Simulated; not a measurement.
# Magnetic order in a calculation of Fe₃Ge

Fe₃Ge, hexagonal, space group P6₃/mmc (No. 194). Collinear spins, PBEsol. Red arrows stand for moments up, blue ones for moments down; the arrows' direction in space is only a way to draw them. Other atoms are drawn small. Thin lines mark a cell that repeats in the calculation.

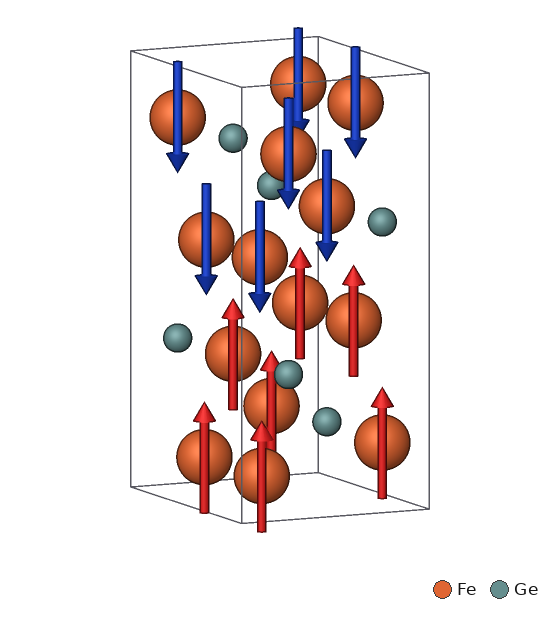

The Fe atoms carry 1.89 to 1.96 μB each, as the program attributes them to the atoms. Counted once each, as many moments point up as down, so the order is antiferromagnetic; the picture shows some atoms more than once. Whether this order is the lowest in energy takes runs of other orders to tell.

Run time: 1.8 min on 8 threads of Arm Neoverse V2, shared host (SCF, PBEsol, spin-polarised, Fe3Ge, 16 atoms, k-mesh 8×4×10, cutoff 420 eV).
